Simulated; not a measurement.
**TiAg(001) (P4/nmm bulk, the cell from a database of computed structures, not from a measurement, 8 atomic planes (those closer than 0.6 Å count as one), 14 Å, Ag-terminated): images, spectra and barriers**

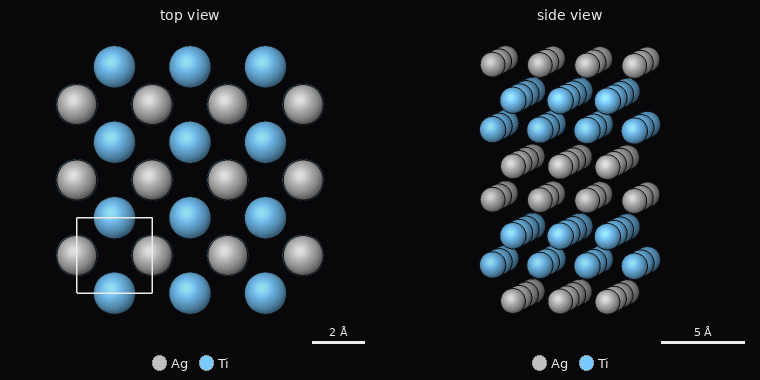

The relaxed structure from above and from the side.

Theory: DFT PBE, scalar-relativistic, plane waves, PAW. Cutoff 420 eV, 17 × 17 k-points, Gaussian smearing 0.1 eV, dipole correction. The slab is a cut without reconstruction beyond its cell, at the source's lattice constants, with its lower half held fixed and the rest relaxed. No spin polarisation. The run warns that the functional's potential is rough in the thin density of the vacuum, where the tip is; weak contrasts and barriers may feel it.

The STM signal is simulated in the Tersoff–Hamann approximation. Bias windows are sharp sums over the levels of the k mesh.

Input

```yaml
crystal:
  lattice:
    - [2.90381219, 0.0, 0.0]
    - [0.0, 2.90381219, 0.0]
    - [0.0, 0.0, 31.2037887597]
  atoms:
    - { symbol: Ag, position: [0.5, 0.0, 0.2724028183] }
    - { symbol: Ti, position: [0.0, 0.5, 0.3393173028] }
    - { symbol: Ti, position: [0.5, 0.0, 0.4000507935] }
    - { symbol: Ag, position: [0.0, 0.5, 0.4669652677] }
    - { symbol: Ag, position: [0.5, 0.0, 0.535938449] }
    - { symbol: Ti, position: [0.0, 0.5, 0.6040397617] }
    - { symbol: Ti, position: [0.5, 0.0, 0.6650476913] }
    - { symbol: Ag, position: [0.0, 0.5, 0.7311444761] }
basis:
  ecutwfc: 420.0
  fft_grid_basis: typed
kpoints:
  mp_grid: { grid: [17, 17, 1] }
hamiltonian:
  xc: pbe
  pseudopotentials: { kind: paw }
scf:
  occupations: { method: gaussian, width: 0.1 }
output:
  forces: true
  eigenvalues: true
  band_densities:
    - { e_range: [-2.0, -1.0] }
    - { e_range: [-1.0, -0.5] }
    - { e_range: [-0.5, -0.25] }
    - { e_range: [-0.25, 0.0] }
    - { e_range: [0.0, 0.25] }
    - { e_range: [0.25, 0.5] }
    - { e_range: [0.5, 1.0] }
    - { e_range: [1.0, 1.5] }
  band_residual_tolerance: 1.0e-05
  write_potential: true
  elf: true
  write_density: true
  volumetric_format: npy
efield:
  axis: 3
  dipole_correction: true
  ramp_width: 0.04
checkpoint:
  read: start.run
  write: ck
  compress: false
  write_wavefunctions: false
  write_every: 100000
```

Launched as:

```sh
dft run input.yaml --threads 2 --pin off --max-ram 4423MiB --backend cpu --events-out ev --progress --plain --runs-dir out
```

Cost without the relaxation before it: 3 min on 2 threads of Arm Neoverse N1, on a shared host, peak memory 1.1 GiB.

Part 1: Approach curves

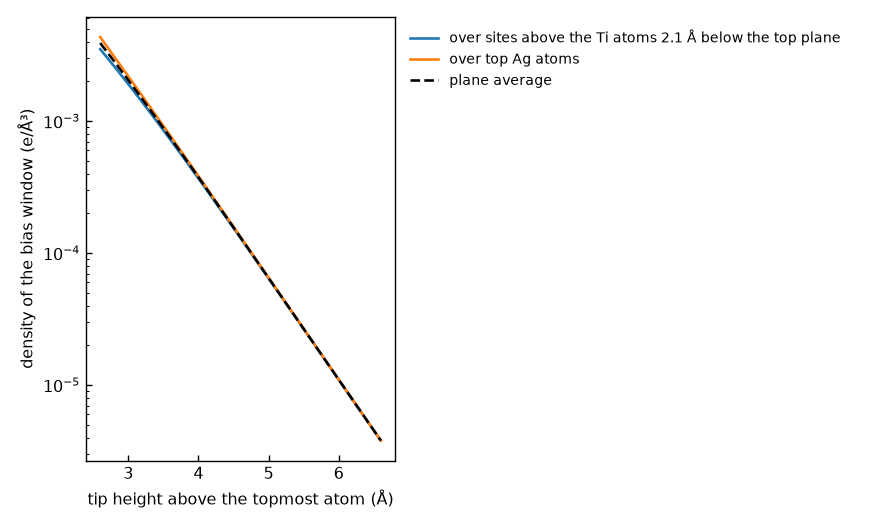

Approach curves over this surface at a sample bias of +1.50 V.

Q: How fast does the current decay, and what apparent barrier height does that imply?

A: Near 4 Å the plane average falls as exp(−1.73 z/Å), a factor of 5.7 per ångström, which gives an apparent barrier of 2.9 eV (0.952 eV Å² times the slope squared). The vacuum level lies 3.67 eV above zero bias. The upper edge of the window lies 2.17 eV under it. The apparent barrier is above 2.17 eV. At 4 Å the 0.50 eV of states nearest the upper edge carry 39 % of the density.

Part 2: States by depth

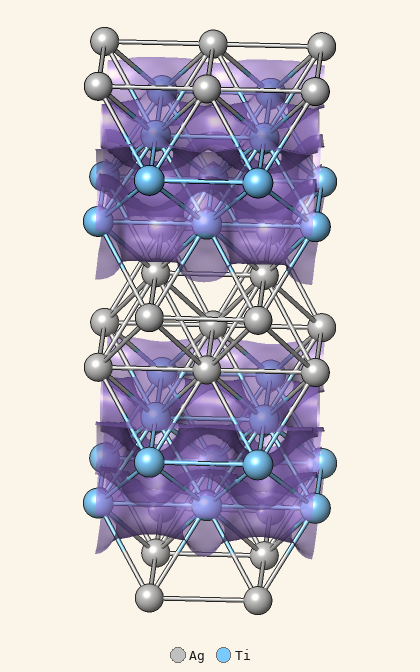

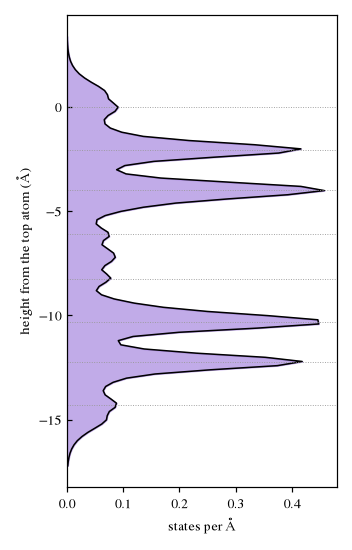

Density of all states between 0.00 and +0.25 eV (zero: the Fermi level) of this surface: purple isosurface at 1.5 × 10⁻² e/Å³, seen from the side, tilted, and the full density summed over planes, the part near the nuclei included (dotted lines mark the atomic planes).

The first picture shows the smooth PAW orbitals' density alone, which lacks about 28 % of these states' charge, near the nuclei; the shares below count all of it.

Q: How is this energy window spread over the atomic planes?

A: The window holds 2.6 states per cell. Shares by plane (space cut midway between planes), top to bottom: Ag 7 %, Ti 17 %, Ti 20 %, Ag 6 %, Ag 6 %, Ti 20 %, Ti 17 %, Ag 7 %; the outer planes' shares include the vacuum, and density in a gap between layers is shared out between the planes on either side.

Part 3: Bias series

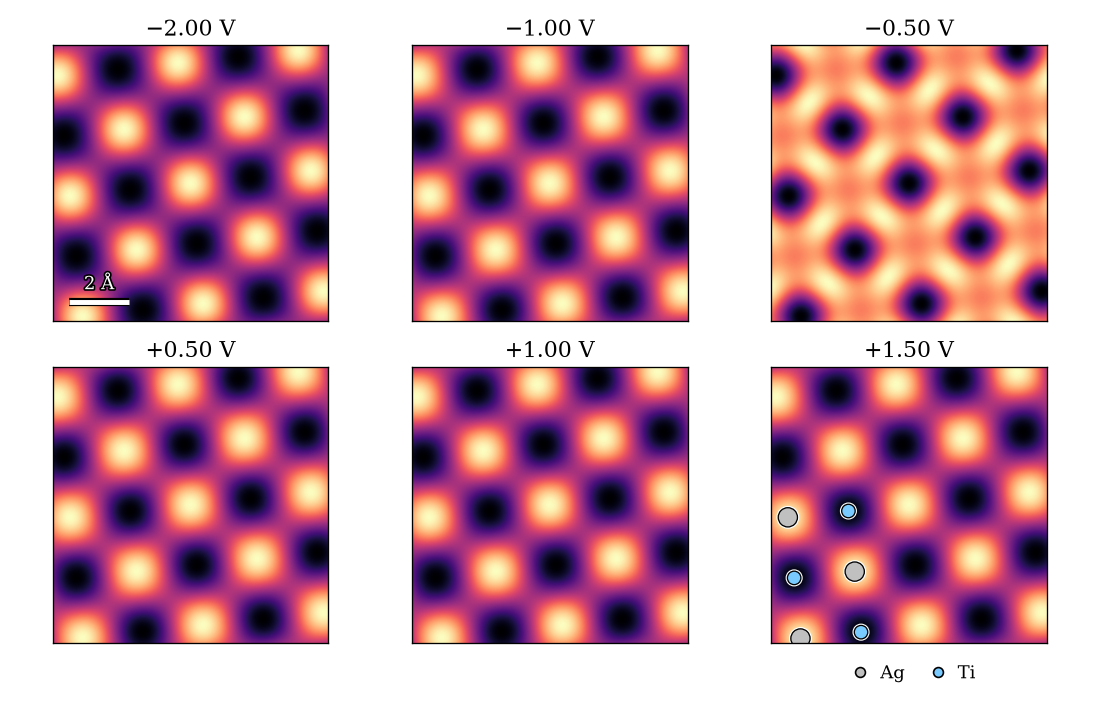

Constant-height images of this surface at 6 sample biases, each on its own colour scale; the last has the atoms seen from above drawn over one corner (deeper ones smaller).

Q: How do the images change with bias?

A:
| bias | height (Å) | bright/dark | brightest over |
| --- | --- | --- | --- |
| −2.00 V | 3.0 | 1.4 | top Ag atoms |
| −1.00 V | 3.0 | 1.2 | top Ag atoms |
| −0.50 V | 3.0 | 1.1 | points 1.5 Å to the side of the top Ag atoms |
| +0.50 V | 3.0 | 1.1 | top Ag atoms |
| +1.00 V | 3.0 | 1.1 | top Ag atoms |
| +1.50 V | 3.0 | 1.1 | top Ag atoms |

The slab has states at the Fermi level, so this model gives a current down to small biases. Its work function (top face) is 3.67 eV.

The weakest contrasts here depend on the k mesh and on the tip.
